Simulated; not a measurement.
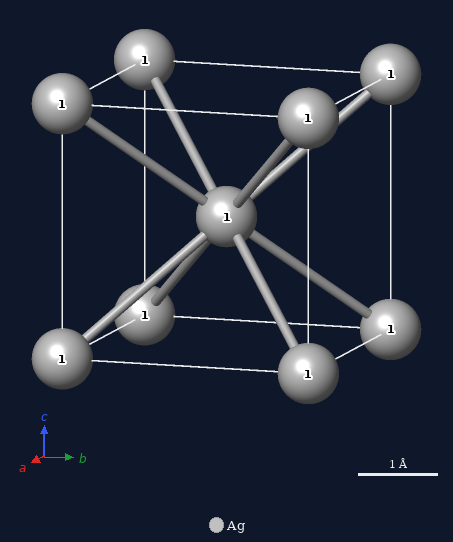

Figure 1. The structure as given in the input (ball-and-stick view of the cell 2 times as large as that of the calculation, set on its symmetry axes, seen slightly off an axis; atoms are numbered from 1 in the order of the input).

# Run report: Ag (charge −0.25), single-point calculation

- system: Ag (Im-3m, 1 atom in the cell, total charge −0.25)
- method: DFT PBEsol, scalar-relativistic, plane waves, PAW, no spin polarisation

The structure derives from a Materials Project entry. Figures and captions count atoms from 1; the log counts them from 0 in places.

**The input**
```yaml
crystal:
  lattice:
    - [-1.655654, 1.655654, 1.655654]
    - [1.655654, -1.655654, 1.655654]
    - [1.655654, 1.655654, -1.655654]
  atoms:
    - { symbol: Ag, position: [0.0, 0.0, 0.0] }
total_charge: -0.25
basis:
  ecutwfc: 420
  fft_grid_basis: typed
kpoints:
  mp_grid: { grid: [14, 14, 14] }
hamiltonian:
  xc: pbesol
scf:
  occupations: { method: gaussian, width: 0.05 }
output:
  forces: true
  stress: true
  eigenvalues: true
  bader: true
  write_density: true
  volumetric_format: npy
```

Launch command:
```bash
dft run input.yaml --threads 1 --pin off --max-ram 2560MiB --backend cpu --events-out ev --progress --plain --runs-dir out
```

**What the program printed**
```
Engine: dft, aarch64-unknown-linux-gnu
Pseudopotentials: kind: paw
Pseudopotential: Ag, paw, valence charge 19, recommended cutoff 420 eV (normal), Ag.paw
Functional definition: PBEsol
  exchange = pbesol_x
  correlation = pbesol_c
Crystal: 1 atoms, lattice volume = 18.154 Å³
Basis set: ecut = 420 eV, 369 PW (Γ), exchange–correlation on 40×40×40 points (8 copies of the dense FFT grid, shifted against one another)
Bands: 14, of which v1, the nominal top of the filled ones, is band 10 counted from 1 (9 counted from 0)
Symmetry: 48 space group operations
Space group: Im-3m (ITA 229), of the structure as read, at distance tolerance 2.6e-5 Å
k-points: 104 of 2744
Non-local potential: Ag, projectors of the file, l = 0: 3, l = 1: 2, l = 2: 2, l = 3: 1
PAW form: soft (Blöchl's): semilocal exchange-correlation on the pseudo side does not see the compensation charge
PAW frozen core: Ag, regenerated for the run's functional, and the local potential with it (the file was generated under x = pbe(κ = 0.804, μ = 0.2195149727645171), c = pbe(β = 0.06672455060314922))
PAW one-centre angular grid: Ag, 590 points (default); XC on 64 Gauss nodes
Initial density: superposition of atomic densities (neutral atoms scaled as one to the charged cell's electrons: chi_scale 0, normalization atom), corrected by the library's trained network
Initial wavefunctions: pseudopotential atomic-orbital guess
Functional: x = pbesol(κ = 0.804, μ = 0.12345679012345678), c = pbesol(β = 0.046)
SCF iter   1: F=—  HF=-7518.698926 eV  |F-HF|=—  |Δ(HF+E_count)|=         —  Δρ=1.07e-1  dr2=1.91e0  ethr=1.77e-3  ⟨swp⟩=4.3  Hψ=7090  notcnv=0
preconditioner: auto → Kerker (q_TF=auto, 2.755 Å⁻¹)  [metal: Δε(μ)=0.028 eV  Ē_g=14.962 eV  σ=0.050 eV  W_gap=0.30  n_scr=12 (ndim 8)  ℏωp=29.2 eV  f_vac=0.000  D(μ)=0.76/eV (n_scr^D=12)]
SCF iter   2: F=—  HF=-7518.147294 eV  |F-HF|=—  |Δ(HF+E_count)|=   5.52e-1  Δρ=2.02e-2  dr2=8.91e-2  ethr=1.77e-3  ⟨swp⟩=2.2  Hψ=3669  notcnv=0  defer=37
SCF iter   3: F=—  HF=-7518.136408 eV  |F-HF|=—  |Δ(HF+E_count)|=   1.09e-2  Δρ=7.99e-3  dr2=7.65e-3  ethr=4.63e-4  ⟨swp⟩=2.2  Hψ=2511  notcnv=0  defer=37
SCF iter   4: F=—  HF=-7518.141590 eV  |F-HF|=—  |Δ(HF+E_count)|=   5.18e-3  Δρ=1.66e-3  dr2=2.46e-4  ethr=3.97e-5  ⟨swp⟩=2.1  Hψ=2810  notcnv=0  defer=37
SCF iter   5: F=—  HF=-7518.141603 eV  |F-HF|=—  |Δ(HF+E_count)|=   1.35e-5  Δρ=3.24e-4  dr2=1.94e-5  ethr=1.28e-6  ⟨swp⟩=2.3  Hψ=2516  notcnv=0  defer=37
SCF iter   6: F=—  HF=-7518.141604 eV  |F-HF|=—  |Δ(HF+E_count)|=   3.22e-7  Δρ=5.07e-5  dr2=3.59e-7  ethr=1.01e-7  ⟨swp⟩=2.3  Hψ=1992  notcnv=0  defer=37
SCF iter   7: F=-7518.141604 eV  HF=-7518.141604 eV  |F-HF|=1.66e-9  |Δ(HF+E_count)|=   3.27e-8  Δρ=6.86e-6  dr2=6.48e-9  ethr=5.19e-10  ⟨swp⟩=5.9  Hψ=5847  notcnv=0
SCF 1 converged in 7 iterations: F = -7518.141604 eV  dr2 = 6.48e-9
  greatest PAW one-centre occupation: 1.001 electrons in one spin orbital (limit 2), on the Ag atom at site 0 (counted from 0), in its partial waves of l = 0
SCF converged after 7 iterations
Free energy (F): -7518.141604 eV
Harris-Foulkes:  -7518.141604 eV  (|F-HF|=1.66e-9)
Internal energy: -7518.141058 eV  (E = F + TS)
E sigma→0 (E₀):  -7518.141331 eV
Entropy (-TS):   -0.000546 eV (-0.546 meV/atom)
Fermi energy:    16.475396 eV
--- Per-component energies (eV) ---
  E_band       = -256.174230
  E_kinetic    = 530.535089
  E_local      = -2288.836809  (includes V_loc(G=0)·N_el)
  E_nonlocal   = 83.579112
  E_hartree    = 1034.110303
  E_xc         = -185.706520
  E_vxc        = -237.014713  (∫ρ·V_xc dr)
  E_paw        = -3835.611621  (= ΣΔE_a)
  E_vpaw       = -412.653838  (= ΣTr[D̂ρ^β])
  E_aug_tail   = 0.000292  (compensation charges beyond the density's cutoff)
  E_ewald      = -2856.533643
  E_core_change = 0.322739  (= ΣΔE_core)
  E_smearing   = -0.000546  (= −TS)
  E_closure    = 0.000000  (closes the sum)
  E_deformation_potential = -5.290520  (in the stress; not in F)
  Σ components = -7518.141604   (vs F -7518.141604, Δ=0.00e0)
--- Forces (eV/Å), atoms counted from 1 ---
  atom   1  Ag    -0.00000000    -0.00000000    -0.00000000
  max |Σ_I F_I| component: 8.83e-32 eV/Å
--- Stress (GPa, compression-positive) ---
       -6.539092       0.000000       0.000000
       -0.000000      -6.539092       0.000000
        0.000000       0.000000      -6.539092
  P = ⅓ Tr σ = -6.5391 GPa (-65.391 kbar)
--- Band table (eV; the first three rows and the last of 104) ---
  k-point 0: bands = ["-75.8941", "-39.3176", "-39.3176", "-39.3176", "8.2009", "11.0976", "11.0976", "11.0976", "12.3301", "12.3301", "33.1152", "33.1152", "33.1152", "38.7111"]
  k-point 1: bands = ["-75.8934", "-39.3243", "-39.3200", "-39.3175", "8.3616", "11.0592", "11.1035", "11.1868", "12.2887", "12.3329", "32.6695", "33.0502", "33.2134", "37.1177"]
  k-point 2: bands = ["-75.8914", "-39.3431", "-39.3269", "-39.3172", "8.8154", "10.9531", "11.1274", "11.4444", "12.2004", "12.3422", "31.0604", "32.5434", "33.4781", "35.8303"]
  k-point 103: bands = ["-75.8684", "-39.4212", "-39.4212", "-39.4212", "9.7633", "9.7633", "13.0322", "13.0322", "13.0322", "22.2631", "22.2631", "22.2631", "27.5781", "28.5574"]
--- Bader charges: 1 site ---
  site symbol  charge [e]  shift [e]
     0     Ag     -0.2500     0.0000
  estimated error of the sums over rays = 1.7e-7 e
```

**Key numbers**

| quantity | value |
| --- | --- |
| outcome | converged |
| space group (tolerance 0.01 Å) | Im-3m (229) |
| electrons treated | 19.250 |
| free energy | −7518.1416 eV |
| Fermi energy | 16.475 eV |
| gap on the k-point mesh | none (metallic) |
| pressure | −6.54 GPa |
| largest force (length of the vector) | under 0.001 eV/Å |
| hardware | 1 thread of Arm Neoverse N1, 90 GiB of memory available, shared host |
| wall time | 8.1 s |
| peak memory | 0.31 GiB |
